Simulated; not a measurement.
# GeNHO (triplet): relaxing a cheap start

Aim: relax a generated start of GeNHO (triplet) and see which bonds hold.

The runs use an electronic-structure code, Gaussian basis; UKS PBE0/def2-TZVP.

### Step 1. The starting structure

4 atoms, charge 0, spin multiplicity 3.

Atoms are counted from 1 here; the program's logs count them from 0.

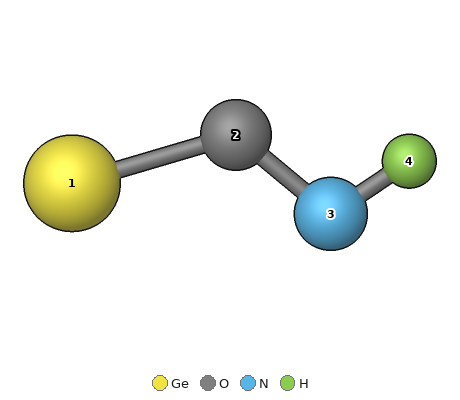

As it starts; germanium yellow, oxygen grey, nitrogen blue, hydrogen green; atoms are numbered from 1 in the order of the file.

The start was built by rule and, where that kept it together, relaxed with GFN2-xTB. Sticks and bond lists go by distance. No spin-orbit coupling is included. 

### Step 2. The run

in.yaml reads:

```yaml
crystal:
  periodic: [false, false, false]
  atoms:
    - {symbol: Ge, position_ang: [-0.674793, -0.151340, -0.001335]}
    - {symbol: O, position_ang: [0.996803, 0.660098, 0.005309]}
    - {symbol: N, position_ang: [2.152222, -0.018602, 0.000426]}
    - {symbol: H, position_ang: [2.900146, 0.687302, 0.006019]}
basis:
  gaussian: {orbitals: def2-TZVP}
magnetization: {spin_polarized: true, initial_magnetization: 2}
hamiltonian: {xc: pbe0}
relax: {f_tol: 0.004, max_steps: 80}
```

Launch:

```console
$ dft run in.yaml --threads 1 --pin off --events-out ev --progress --plain --max-ram 2176MiB
```

Output:

```text
Functional definition: PBE0
  name "PBE0"
  cite "Adamo & Barone, J. Chem. Phys. 110, 6158 (1999) doi:10.1063/1.478522"
  cite "Perdew, Burke & Ernzerhof, Phys. Rev. Lett. 77, 3865 (1996) doi:10.1103/PhysRevLett.77.3865"
  parent pbe
  parameter a = 0.25
  parameter kappa = 0.804
  parameter beta = 0.06672455060314922
  exchange = (1 - a)*pbe_x(kappa = kappa, mu = beta*pi^2/3) + a*exact_x
  correlation = pbe_c(beta = beta)
751 factors; their error is unknown
mean field evaluation 1: about -60054.2903 eV, gradient 3.0e1 eV
mean field evaluation 2: about -60025.5972 eV, gradient 7.9e1 eV
mean field evaluation 4: about -60058.0443 eV, gradient 3.8e0 eV
mean field evaluation 8: about -60058.1076 eV, gradient 9.9e-2 eV
mean field evaluation 16: about -60058.3881 eV, gradient 1.4e-4 eV
mean field -60058.38813764 eV, -2207.1050550205 hartree, gradient 8.4e-6 eV, S^2 2.009777; 1 other end points of the search recorded, 0 dependent functions left out
the calculation of the forces begins
reference -60058.38815940 eV, -2207.1050558202 hartree; 25, 23 occupied and 91, 93 virtual orbitals, 751 factors
relax step   1: F+E_penalty+E_count = -60058.38813764 eV  Δ(F+E_penalty+E_count) = +0.000e0 eV  max|allowed force component| = 8.045e-1 eV/Å  Δτ_max = 0.0000 Å  (57 SCF iters, accepted)
these checks for a lower state are left out or cut short: starts, cluster_reference, orbital_swaps, neighbouring_geometries, increment
751 factors; their error is unknown
mean field evaluation 32: about -60058.4256 eV, gradient 2.1e-1 eV
mean field -60058.42568763 eV, -2207.1064349574 hartree, gradient 1.2e-5 eV, S^2 2.009549; 0 other end points of the search recorded, 0 dependent functions left out
the calculation of the forces begins
reference -60058.42570935 eV, -2207.1064357556 hartree; 25, 23 occupied and 91, 93 virtual orbitals, 751 factors
relax step   2: F+E_penalty+E_count = -60058.42568763 eV  Δ(F+E_penalty+E_count) = -3.755e-2 eV  max|allowed force component| = 3.144e-1 eV/Å  Δτ_max = 0.0380 Å  (47 SCF iters, accepted)
these checks for a lower state are left out or cut short: starts, cluster_reference, orbital_swaps, neighbouring_geometries, increment
751 factors; their error is unknown
mean field -60058.43313056 eV, -2207.1067084799 hartree, gradient 1.2e-5 eV, S^2 2.009355; 0 other end points of the search recorded, 0 dependent functions left out
the calculation of the forces begins
reference -60058.43315225 eV, -2207.1067092772 hartree; 25, 23 occupied and 91, 93 virtual orbitals, 751 factors
relax step   3: F+E_penalty+E_count = -60058.43313056 eV  Δ(F+E_penalty+E_count) = -7.443e-3 eV  max|allowed force component| = 2.021e-1 eV/Å  Δτ_max = 0.0270 Å  (58 SCF iters, accepted)
these checks for a lower state are left out or cut short: starts, cluster_reference, orbital_swaps, neighbouring_geometries, increment
751 factors; their error is unknown
mean field -60058.43100798 eV, -2207.1066304767 hartree, gradient 1.4e-5 eV, S^2 2.009224; 0 other end points of the search recorded, 0 dependent functions left out
the calculation of the forces begins
reference -60058.43102971 eV, -2207.1066312751 hartree; 25, 23 occupied and 91, 93 virtual orbitals, 751 factors
relax step   4: F+E_penalty+E_count = -60058.43100798 eV  Δ(F+E_penalty+E_count) = +2.123e-3 eV  max|allowed force component| = 3.794e-1 eV/Å  Δτ_max = 0.0205 Å  (47 SCF iters, rejected (line search))
these checks for a lower state are left out or cut short: starts, cluster_reference, orbital_swaps, neighbouring_geometries, increment
751 factors; their error is unknown
mean field evaluation 64: about -60058.4345 eV, gradient 2.2e-1 eV
mean field -60058.43459520 eV, -2207.1067623047 hartree, gradient 1.3e-5 eV, S^2 2.009287; 0 other end points of the search recorded, 0 dependent functions left out
the calculation of the forces begins
reference -60058.43461691 eV, -2207.1067631023 hartree; 25, 23 occupied and 91, 93 virtual orbitals, 751 factors
relax step   5: F+E_penalty+E_count = -60058.43459520 eV  Δ(F+E_penalty+E_count) = -1.465e-3 eV  max|allowed force component| = 2.427e-2 eV/Å  Δτ_max = 0.0102 Å  (57 SCF iters, accepted)
these checks for a lower state are left out or cut short: starts, cluster_reference, orbital_swaps, neighbouring_geometries, increment
751 factors; their error is unknown
mean field -60058.43476082 eV, -2207.1067683910 hartree, gradient 2.0e-5 eV, S^2 2.009252; 0 other end points of the search recorded, 0 dependent functions left out
the calculation of the forces begins
reference -60058.43478252 eV, -2207.1067691884 hartree; 25, 23 occupied and 91, 93 virtual orbitals, 751 factors
relax step   6: F+E_penalty+E_count = -60058.43476082 eV  Δ(F+E_penalty+E_count) = -1.656e-4 eV  max|allowed force component| = 1.315e-2 eV/Å  Δτ_max = 0.0060 Å  (43 SCF iters, accepted)
these checks for a lower state are left out or cut short: starts, cluster_reference, orbital_swaps, neighbouring_geometries, increment
751 factors; their error is unknown
mean field -60058.43477144 eV, -2207.1067687812 hartree, gradient 1.9e-5 eV, S^2 2.009249; 0 other end points of the search recorded, 0 dependent functions left out
the calculation of the forces begins
reference -60058.43479314 eV, -2207.1067695787 hartree; 25, 23 occupied and 91, 93 virtual orbitals, 751 factors
relax step   7: F+E_penalty+E_count = -60058.43477144 eV  Δ(F+E_penalty+E_count) = -1.062e-5 eV  max|allowed force component| = 1.160e-3 eV/Å  Δτ_max = 0.0010 Å  (58 SCF iters, accepted)
751 factors; their error is unknown
mean field evaluation 96: about -60058.0387 eV, gradient 5.5e0 eV
mean field -60058.43477144 eV, -2207.1067687812 hartree, gradient 1.9e-5 eV, S^2 2.009249; 2 other end points of the search recorded, 0 dependent functions left out
the calculation of the forces begins
reference -60058.43479314 eV, -2207.1067695787 hartree; 25, 23 occupied and 91, 93 virtual orbitals, 751 factors
Total energy: -60058.43479314 eV, -2207.1067695787 hartree
Atom 0 at    -0.602396    -0.167001    -0.001435 Å, force     0.000056    -0.000039    -0.000000 eV/Å
Atom 1 at     0.999762     0.717629     0.005749 Å, force    -0.000255     0.000307     0.000002 eV/Å
Atom 2 at     2.115484    -0.041857     0.000238 Å, force     0.001160     0.000600     0.000005 eV/Å
Atom 3 at     2.861528     0.668687     0.005867 Å, force    -0.000961    -0.000867    -0.000007 eV/Å
Dipole moment:    -0.116227     0.084795     0.000617 e Å
```

It took 56 s on 1 thread of Arm Neoverse V1, shared host; peak memory 0.26 GiB.

Along the way: (the energy doesn't fall at every step)

```csv
step,energy from step 1 (eV),largest force component (eV/Å)
1,0.0000,0.8045
2,-0.0376,0.3144
3,-0.0450,0.2021
4,-0.0429,0.3794
5,-0.0465,0.0243
6,-0.0466,0.0131
7,-0.0466,0.0012
```

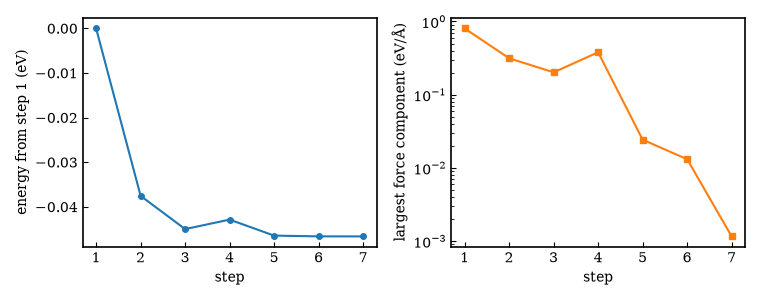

Energy and force, step by step.

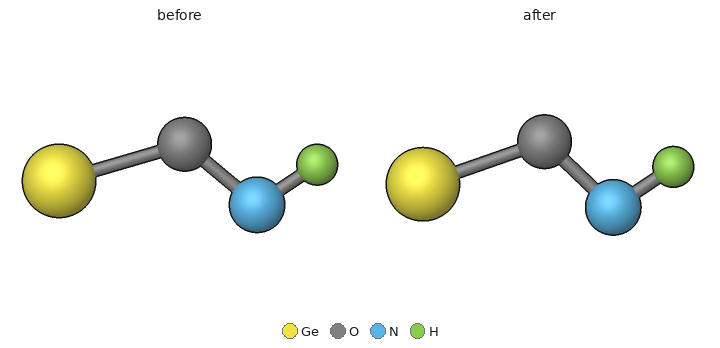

The geometry before (left) and after (right).

Close pairs (by a distance rule), those that changed most:

```csv
bond,before (Å),after (Å),change (Å)
Ge1–O2,1.858,1.830,-0.028
O2–N3,1.340,1.350,+0.010
N3–H4,1.028,1.030,+0.002
```

Mulliken charges at the end point, from the report:

```csv
atom,value (e)
Ge1,0.29
O2,-0.29
N3,-0.21
H4,0.21
```

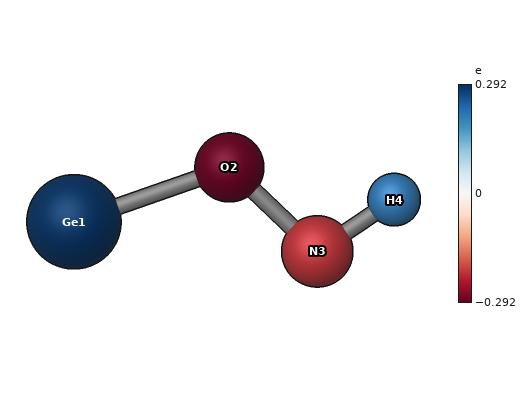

Mulliken charges at the end point, from the report, as colours on the atoms.

At the end: Bond lengths: Ge1–O2 1.830 Å, O2–N3 1.350 Å, N3–H4 1.030 Å. Angles: Ge1–O2–N3 116.8°, O2–N3–H4 102.2°.

### Step 3. Results

| quantity | value |
| --- | --- |
| steps | 7 |
| energy gained | 0.047 eV |
| shift from the start (rms) | 0.056 Å |
| total energy | -60058.4348 eV |
| dipole moment | 0.69 D |
| ⟨S²⟩ | 2.009 |

The bonds of the start are those of the end. Ge1–O2 went from 1.858 to 1.830 Å. No vibrations were run, so this is a stationary point, not a proven minimum, and this spin need not be the ground state's.
